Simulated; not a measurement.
## B2O3 (Cmc2_1): bands and screening cutoff converge together

Aim: vary empty bands and screening cutoff apart and together in G0W0 on B2O3 (Cmc2_1).

Method: G0W0 on LDA, plane waves, PAW; PAW set soft_1.

## 1. Starting point

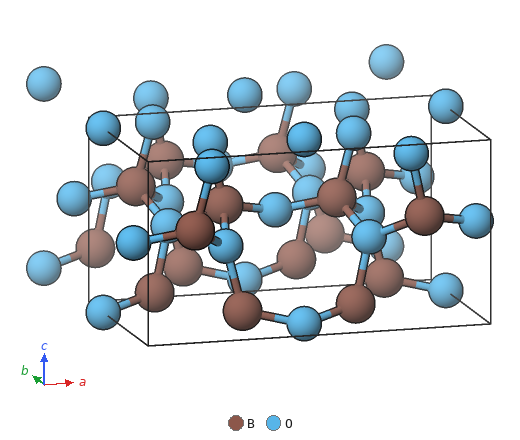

The starting structure, seen slightly off an axis (boron brown, oxygen blue). 1×2×1 cells are drawn. This picture shows the conventional cell, with its axes. Bonds to atoms that aren't drawn are left out. Some periodic images of atoms are drawn too.

The cell and positions are those that the Materials Project relaxed with its own functionals (PBE, PBE+U or r2SCAN), kept fixed.

## 2. 59 empty bands, screening to 50 eV

Now the one-shot GW correction: screening in the RPA, then the self-energy of the levels asked for. This step takes PAW set soft_1 files.

input.yaml reads:

```yaml
crystal:
  lattice:
    - [3.9086529575, -2.3092248122, 0.0]
    - [3.9086529575, 2.3092248122, 0.0]
    - [0.0, 0.0, 4.1334285]
  atoms:
    - { symbol: B, position: [0.32444873, 0.00555993, 0.43220547] }
    - { symbol: B, position: [0.67555127, 0.99444007, 0.93220547] }
    - { symbol: B, position: [0.00555993, 0.32444873, 0.93220547] }
    - { symbol: B, position: [0.99444007, 0.67555127, 0.43220547] }
    - { symbol: O, position: [0.24511893, 0.75488107, 0.49981437] }
    - { symbol: O, position: [0.75488107, 0.24511893, 0.99981437] }
    - { symbol: O, position: [0.66052302, 0.92112219, 0.58158635] }
    - { symbol: O, position: [0.33947698, 0.07887781, 0.08158635] }
    - { symbol: O, position: [0.92112219, 0.66052302, 0.08158635] }
    - { symbol: O, position: [0.07887781, 0.33947698, 0.58158635] }
kpoints:
  mp_grid: { grid: [6, 6, 6] }
hamiltonian:
  xc: lda
  pseudopotentials: { kind: paw, paw: { folder: soft_1 }, xc_functional: pbe }
scf:
  occupations: { method: fixed }
gw:
  n_empty_bands: 59
  ecut_chi: 50
  qp_bands: [v3, c3]
  qp_kpoints: band_edges
  screening: { model: contour_deformation }
```

Command:

```bash
$ dft run input.yaml --threads 2 --pin off --max-ram 92160MiB --backend cuda --events-out ev --progress --plain --runs-dir out --devices 1 --max-vram 13GiB
```

Numbers of over 12 decimals in the logs are rounded to 6 here.

The program printed:

```text
GPUs: using 1 of 1 available (devices: 1).
Engine: dft, x86_64-unknown-linux-gnu
Pseudopotentials: kind: paw
Pseudopotential: B, paw, valence charge 3, recommended cutoff 420 eV (normal), soft_1/B.paw
Pseudopotential: O, paw, valence charge 6, recommended cutoff 420 eV (normal), soft_1/O.paw
Functional definition: SPW92
  exchange = slater_x
  correlation = pw_c
device memory: the entry about to start is reckoned to put 1.9 GiB on a device that reports 41.6 GiB free (of which the cap on the GPU budget leaves the run 13.0 GiB)
GPU FFT provider: cuFFT
GPU libraries: cuBLAS 13.8.2, cuFFT 12.4.0, cuSOLVER 12.3.4
Crystal: 10 atoms, lattice volume = 74.616 Å³
Basis set: ecut = 420 eV, 1459 PW (Γ)
Bands: 34, of which v1, the nominal top of the filled ones, is band 24 counted from 1 (23 counted from 0)
Symmetry: 4 space group operations
Space group: Cmc21 (ITA 36), of the structure as read, at distance tolerance 4.2e-5 Å
k-points: 52 of 216 (time reversal used)
Non-local potential: B, projectors of the file, l = 0: 2, l = 1: 2, l = 2: 1
Non-local potential: O, projectors of the file, l = 0: 2, l = 1: 2, l = 2: 1
PAW form: soft (Blöchl's): semilocal exchange-correlation on the pseudo side does not see the compensation charge
PAW frozen core: B, regenerated for the run's functional, and the local potential with it (the file was generated under x = pbe(κ = 0.804, μ = 0.219515), c = pbe(β = 0.066725))
PAW frozen core: O, regenerated for the run's functional, and the local potential with it (the file was generated under x = pbe(κ = 0.804, μ = 0.219515), c = pbe(β = 0.066725))
PAW one-centre angular grid: B, 110 points (default); XC on 64 Gauss nodes
PAW one-centre angular grid: O, 110 points (default); XC on 64 Gauss nodes
Initial density: superposition of atomic densities (chi_scale 0.1, normalization cell, long waves kept (reshape's long-wave potential 0.03 eV rms))
Initial wavefunctions: pseudopotential atomic-orbital guess
GPU buffer pool allocated for 30720 grid points (all kernels)
GPU transforms: local potential and band sums: pruned to the plane-wave sphere, on 32×32×27
Functional: x = slater, c = lda
SCF iter   1: F=—  HF=-3943.493559 eV  |F-HF|=—  |Δ(HF+E_count)|=         —  Δρ=1.30e-1  dr2=9.48e0  ethr=3.10e-3  ⟨swp⟩=5.1  Hψ=6712  notcnv=0  defer=376
preconditioner: auto → Resta (q_TF=auto, 2.535 Å⁻¹)  ε∞=3.2  [insulator: Δε(μ)=9.662 eV  Ē_g=20.026 eV  n_scr=20 (ndim 8)  ℏωp=29.8 eV  f_vac=0.007  ε∞_Penn≈3.2]
SCF iter   2: F=—  HF=-3940.848971 eV  |F-HF|=—  |Δ(HF+E_count)|=    2.64e0  Δρ=4.76e-2  dr2=9.08e-1  ethr=3.10e-3  ⟨swp⟩=2.3  Hψ=3819  notcnv=0  defer=376
SCF iter   3: F=—  HF=-3940.616231 eV  |F-HF|=—  |Δ(HF+E_count)|=   2.33e-1  Δρ=2.04e-2  dr2=2.00e-1  ethr=1.89e-3  ⟨swp⟩=2.0  Hψ=2286  notcnv=0  defer=410
SCF iter   4: F=—  HF=-3940.559469 eV  |F-HF|=—  |Δ(HF+E_count)|=   5.68e-2  Δρ=2.81e-3  dr2=3.02e-3  ethr=4.18e-4  ⟨swp⟩=2.7  Hψ=2869  notcnv=0  defer=413
SCF iter   5: F=—  HF=-3940.559813 eV  |F-HF|=—  |Δ(HF+E_count)|=   3.44e-4  Δρ=1.23e-3  dr2=5.95e-4  ethr=6.29e-6  ⟨swp⟩=2.2  Hψ=3119  notcnv=0  defer=416
SCF iter   6: F=—  HF=-3940.559856 eV  |F-HF|=—  |Δ(HF+E_count)|=   4.29e-5  Δρ=1.77e-4  dr2=2.06e-5  ethr=1.24e-6  ⟨swp⟩=2.1  Hψ=2573  notcnv=0  defer=414
SCF iter   7: F=—  HF=-3940.559864 eV  |F-HF|=—  |Δ(HF+E_count)|=   7.90e-6  Δρ=2.88e-5  dr2=6.65e-7  ethr=4.29e-8  ⟨swp⟩=2.5  Hψ=2845  notcnv=0  defer=258
SCF iter   8: F=-3940.559864 eV  HF=-3940.559864 eV  |F-HF|=1.70e-9  |Δ(HF+E_count)|=   3.36e-7  Δρ=5.52e-6  dr2=2.04e-8  ethr=2.08e-10  ⟨swp⟩=10.6  Hψ=7135  notcnv=0
SCF 1 converged in 8 iterations: F = -3940.559864 eV  dr2 = 2.04e-8
[...]
device memory: the entry about to start is reckoned to put 2.0 GiB (of the 2.2 GiB reckoned in all, the device holds 0.2 GiB already) on a device that reports 37.1 GiB free (of which the cap on the GPU budget leaves the run 12.8 GiB)
NSCF: frozen V_eff on 52 k-points, pencils in batches of 32, up to order 136
[...]
device memory: the entry about to start is reckoned to put 1.5 GiB on a device that reports 31.9 GiB free (of which the cap on the GPU budget leaves the run 13.0 GiB)
NSCF: frozen V_eff on 52 k-points
G₀W₀ screening: q 1/52
[... further progress lines ...]
device memory: the entry about to start is reckoned to put 0.4 GiB on a device that reports 40.9 GiB free (of which the cap on the GPU budget leaves the run 13.0 GiB)
NSCF: frozen V_eff on 1 k-points
device memory: the entry about to start is reckoned to put 0.4 GiB on a device that reports 40.9 GiB free (of which the cap on the GPU budget leaves the run 13.0 GiB)
NSCF: frozen V_eff on 1 k-points
SCF converged after 8 iterations
Free energy (F): -3940.559864 eV
Harris-Foulkes:  -3940.559864 eV  (|F-HF|=1.70e-9)
Internal energy: -3940.559864 eV  (E = F + TS)
E sigma→0 (E₀):  -3940.559864 eV
Fermi energy:    5.576139 eV
--- Per-component energies (eV) ---
  E_band       = -121.886817
  E_kinetic    = 1219.435573
  E_local      = -2405.197335  (includes V_loc(G=0)·N_el)
  E_nonlocal   = 363.162775
  E_hartree    = 841.541277
  E_xc         = -550.738677
  E_vxc        = -694.503096  (∫ρ·V_xc dr)
  E_paw        = -1206.389635  (= ΣΔE_a)
  E_vpaw       = -287.873285  (= ΣTr[D̂ρ^β])
  E_aug_tail   = 0.005058  (compensation charges beyond the density's cutoff)
  E_ewald      = -2203.143767
  E_core_change = 0.764866  (= ΣΔE_core)
  E_smearing   = -0.000000  (= −TS)
  E_closure    = -0.000000  (closes the sum)
  Σ components = -3940.559864   (vs F -3940.559864, Δ=0.00e0)
--- Band table (eV; the first three rows and the last of 52) ---
  k-point 0: bands = [... 20 lower, 4.1366, 4.9244, 5.2559, 5.2843, 13.9641, 14.5255, 15.0457, 15.8887, ... 6 higher]
  k-point 1: bands = [... 20 lower, 4.4982, 4.5963, 5.2742, 5.3707, 14.4204, 14.7654, 15.2256, 15.7335, ... 6 higher]
  k-point 2: bands = [... 20 lower, 4.5565, 4.8273, 5.3336, 5.5375, 14.8512, 14.8831, 15.3682, 15.4247, ... 6 higher]
  k-point 51: bands = [... 20 lower, 4.2808, 4.2808, 5.0317, 5.0317, 14.7992, 14.7992, 15.0182, 15.0182, ... 6 higher]
--- G₀W₀: contour deformation, 5 samples at zero and on the imaginary axis and 2 off it, 216 q-points, 59 empty bands' worth ---
  eigenvalues of the whole cell's RPA ε∞ on this k-mesh (on a slab, of 1 + 4πα/V) = 2.9078, 2.9571, 3.0535; static W/v taken at q = 0 is 0.336419
  bands read: the sum over 83 bands ends inside a degenerate multiplet in 13 slots, whose members it reads at an even weight; the widest, k=3: bands 83 to 84 (counted from 1) at 1/2 each
  gw.qp_kpoints: band_edges: 52 of 52 stored k-points solved, in 1 pass; an edge of the gap read off the rows below is read off those points alone
    ik  band        ε_KS         Σx   Σc(E_QP)       V_xc       Z   E_QP_lin       E_QP  E_QP is
     0    22      4.9244   -26.8572     4.6420   -21.2620  0.8280     3.9655     3.9713  root
     0    23      5.2559   -26.9106     4.8406   -20.9571  0.8250     4.1347     4.1430  root
     0    24      5.2843   -26.9715     4.6468   -21.3423  0.8257     4.2957     4.3020  root
     0    25     13.9641    -8.5874    -3.9551   -14.2730  0.8692    15.7086    15.6946  root
     0    26     14.5255    -7.4730    -4.1663   -14.1705  0.8613    17.0895    17.0567  root
     0    27     15.0457    -7.0227    -4.2317   -13.6961  0.8633    17.5181    17.4874  root
     1    22      4.5963   -26.0074     4.6048   -20.3370  0.8251     3.5230     3.5308  root
     1    23      5.2742   -26.9725     4.6764   -21.2903  0.8253     4.2617     4.2684  root
     1    24      5.3707   -27.1921     4.8747   -21.2165  0.8252     4.2616     4.2697  root
     1    25     14.4204    -8.8079    -3.9338   -14.5490  0.8674    16.2432    16.2276  root
     1    26     14.7654    -7.5401    -4.2007   -14.2680  0.8609    17.3258    17.2926  root
     1    27     15.2256    -7.5678    -4.3507   -14.4430  0.8596    17.7846    17.7501  root
     2    22      4.8273   -26.9500     4.7287   -21.2328  0.8264     3.8324     3.8388  root
     2    23      5.3336   -27.1559     4.7913   -21.3008  0.8249     4.2623     4.2698  root
[...]
51    23      5.0317   -26.7264     4.7726   -20.8554  0.8233     3.9250     3.9333  root
    51    24      5.0317   -26.7264     4.7726   -20.8554  0.8233     3.9250     3.9333  root
    51    25     14.7992    -8.7629    -4.3097   -15.7171  0.8586    17.4804    17.4437  root
    51    26     14.7992    -8.7629    -4.3097   -15.7171  0.8586    17.4804    17.4437  root
    51    27     15.0182    -9.2997    -4.2981   -16.1318  0.8566    17.5865    17.5522  root
```

Elapsed: 98 s, on 1 × NVIDIA H100 80GB HBM3 (shared by 6 runs) with 2 threads of AMD EPYC 7R13 (Zen 3), shared host; peak memory 1.2 GiB; 2.7 min of CPU time.

Numbers from this step:

| Quantity | Value |
| --- | --- |
| bands summed | 83 |
| RPA ε∞ on this mesh (eigenvalues) | 2.908, 2.957, 3.054 |
| plane waves in the screening matrix | 71 |
| q-points in the mesh | 216 |
| G0W0 gap on the mesh | 11.14 eV |
| k of the valence top | 0.1667, -0.1667, 0.3333 |
| k of the conduction bottom | 0, 0, 0 |
| starting gap on the mesh | 8.388 eV |
| Z at the valence top | 0.8257 |
| Z at the conduction bottom | 0.8692 |
| least direct G0W0 gap on the computed points | 11.39 eV |

The gap on the mesh goes from 8.39 eV to 11.14 eV, a correction of +2.75 eV. Between the two edge states, bare exchange in place of the xc potential would open the gap by 11.53 eV, and correlation takes back 8.78 eV.

## 3. 311 empty bands, screening to 50 eV

input.yaml: that of step 2 with these lines changed.

```diff
@@ -24,3 +24,3 @@
 gw:
-  n_empty_bands: 59
+  n_empty_bands: 311
   ecut_chi: 50
```

The program printed:

```text
GPUs: using 1 of 1 available (devices: 1).
[...]
GPU FFT provider: cuFFT
GPU libraries: cuBLAS 13.8.2, cuFFT 12.4.0, cuSOLVER 12.3.4
Crystal: 10 atoms, lattice volume = 74.616 Å³
Basis set: ecut = 420 eV, 1459 PW (Γ)
Bands: 34, of which v1, the nominal top of the filled ones, is band 24 counted from 1 (23 counted from 0)
Symmetry: 4 space group operations
[...]
k-points: 52 of 216 (time reversal used)
[...]
1    23      5.2742   -26.9725     4.4231   -21.2903  0.8248     4.0046     4.0151  root
[...]
51    24      5.0317   -26.7264     4.5297   -20.8554  0.8228     3.6779     3.6903  root
    51    25     14.7992    -8.7629    -4.8383   -15.7171  0.8562    16.9376    16.9151  root
    51    26     14.7992    -8.7629    -4.8383   -15.7171  0.8562    16.9376    16.9151  root
    51    27     15.0182    -9.2997    -4.8139   -16.1318  0.8543    17.0573    17.0364  root
[key lines of the parts left out:]
SCF converged after 8 iterations
Free energy (F): -3940.559864 eV
Fermi energy:    5.576139 eV
```

The job ended after 2.6 min (1 × NVIDIA H100 80GB HBM3 (shared by 6 runs) with 2 threads; peak memory 1.9 GiB; 4.6 min of CPU time).

This step gave:

```yaml
bands_summed: 335
rpa_eps_infinity_on_this_mesh_eigenvalues: 2.919, 2.967, 3.065
plane_waves_in_the_screening_matrix: 71
g0w0_gap_on_the_mesh: 10.95 eV
k_of_the_valence_top: 0.1667, -0.1667, 0.3333
k_of_the_conduction_bottom: 0, 0, 0
starting_gap_on_the_mesh: 8.388 eV
least_direct_g0w0_gap_on_the_computed_points: 11.20 eV
```

Against the run with 6×6×6 mesh, 59 empty bands, screening to 50 eV, PAW set soft_1 files, the gap moves by −0.19 eV.

## 4. 169 empty bands, screening to 100 eV

Another rung: the empty bands reach about as high as the screening cutoff, so the two stay in balance.

input.yaml: that of step 3 with these lines changed.

```diff
@@ -24,4 +24,4 @@
 gw:
-  n_empty_bands: 311
-  ecut_chi: 50
+  n_empty_bands: 169
+  ecut_chi: 100
   qp_bands: [v3, c3]
```

The program printed:

```text
GPUs: using 1 of 1 available (devices: 1).
[...]
GPU FFT provider: cuFFT
GPU libraries: cuBLAS 13.8.2, cuFFT 12.4.0, cuSOLVER 12.3.4
Crystal: 10 atoms, lattice volume = 74.616 Å³
Basis set: ecut = 420 eV, 1459 PW (Γ)
Bands: 34, of which v1, the nominal top of the filled ones, is band 24 counted from 1 (23 counted from 0)
Symmetry: 4 space group operations
[...]
k-points: 52 of 216 (time reversal used)
[...]
1    23      5.2742   -26.9725     4.5085   -21.2903  0.8150     4.0916     4.1005  root
[...]
51    24      5.0317   -26.7264     4.6250   -20.8554  0.8135     3.7752     3.7857  root
    51    25     14.7992    -8.7629    -4.7940   -15.7171  0.8516    16.9829    16.9594  root
    51    26     14.7992    -8.7629    -4.7940   -15.7171  0.8516    16.9829    16.9594  root
    51    27     15.0182    -9.2997    -4.7465   -16.1318  0.8493    17.1262    17.1038  root
[key lines of the parts left out:]
SCF converged after 8 iterations
Free energy (F): -3940.559864 eV
Fermi energy:    5.576139 eV
```

Elapsed: 2.6 min, on 1 × NVIDIA H100 80GB HBM3 (shared by 6 runs) with 2 threads; peak memory 1.6 GiB.

The G0W0 gap on the mesh is 11.053 eV.

## 5. 880 empty bands, screening to 100 eV

input.yaml: that of step 4 with these lines changed.

```diff
@@ -24,3 +24,3 @@
 gw:
-  n_empty_bands: 169
+  n_empty_bands: 880
   ecut_chi: 100
```

The program printed:

```text
GPUs: using 1 of 1 available (devices: 1).
[...]
GPU FFT provider: cuFFT
GPU libraries: cuBLAS 13.8.2, cuFFT 12.4.0, cuSOLVER 12.3.4
Crystal: 10 atoms, lattice volume = 74.616 Å³
Basis set: ecut = 420 eV, 1459 PW (Γ)
Bands: 34, of which v1, the nominal top of the filled ones, is band 24 counted from 1 (23 counted from 0)
Symmetry: 4 space group operations
[...]
k-points: 52 of 216 (time reversal used)
[...]
1    23      5.2742   -26.9725     4.3260   -21.2903  0.8146     3.9059     3.9180  root
[...]
51    24      5.0317   -26.7264     4.4471   -20.8554  0.8131     3.5939     3.6078  root
    51    25     14.7992    -8.7629    -5.0296   -15.7171  0.8508    16.7422    16.7238  root
    51    26     14.7992    -8.7629    -5.0296   -15.7171  0.8508    16.7422    16.7238  root
    51    27     15.0182    -9.2997    -4.9825   -16.1318  0.8485    16.8852    16.8678  root
[key lines of the parts left out:]
SCF converged after 8 iterations
Free energy (F): -3940.559864 eV
Fermi energy:    5.576139 eV
```

Run time: 9.1 min. Hardware: 1 × NVIDIA H100 80GB HBM3 (shared by 6 runs) with 2 threads; peak memory 4.5 GiB.

The G0W0 gap on the mesh is 11.051 eV.

## 6. 59 empty bands, screening to 150 eV

input.yaml: that of step 5 with these lines changed.

```diff
@@ -24,4 +24,4 @@
 gw:
-  n_empty_bands: 880
-  ecut_chi: 100
+  n_empty_bands: 59
+  ecut_chi: 150
   qp_bands: [v3, c3]
```

The program printed:

```text
GPUs: using 1 of 1 available (devices: 1).
[...]
GPU FFT provider: cuFFT
GPU libraries: cuBLAS 13.8.2, cuFFT 12.4.0, cuSOLVER 12.3.4
Crystal: 10 atoms, lattice volume = 74.616 Å³
Basis set: ecut = 420 eV, 1459 PW (Γ)
Bands: 34, of which v1, the nominal top of the filled ones, is band 24 counted from 1 (23 counted from 0)
Symmetry: 4 space group operations
[...]
k-points: 52 of 216 (time reversal used)
[...]
1    23      5.2742   -26.9725     4.8649   -21.2903  0.8138     4.4526     4.4569  root
[...]
51    24      5.0317   -26.7264     4.9840   -20.8554  0.8121     4.1394     4.1447  root
    51    25     14.7992    -8.7629    -4.2392   -15.7171  0.8537    17.5527    17.5142  root
    51    26     14.7992    -8.7629    -4.2392   -15.7171  0.8537    17.5527    17.5142  root
    51    27     15.0182    -9.2997    -4.1955   -16.1318  0.8511    17.6918    17.6548  root
[key lines of the parts left out:]
SCF converged after 8 iterations
Free energy (F): -3940.559864 eV
Fermi energy:    5.576139 eV
```

The job ended after 60 s (1 × NVIDIA H100 80GB HBM3 (shared by 6 runs) with 2 threads; peak memory 1.8 GiB; 92 s of CPU time).

The G0W0 gap on the mesh is 11.124 eV.

(Continued in part 2 of 2.)

[Paths, hosts, dates, memory and timing lines, banners, echoed tables and standing remarks are left out of the program output.]

[Logs are printed without paths, hosts, clocks, repeated set-up lines and the standing remarks that a program may print on its own settings, such as how far it seeks lower states.]

[Runs of the session that timed out or met a known fault of the program may be left out.]

[Cells called generated may have been cut or substituted from an entry of the Crystallography Open Database or the Materials Project.]

[Hosts, paths, dates, database ids (printed as entryN), source tags and the programs' standing remarks are cut or masked in the printed files.]
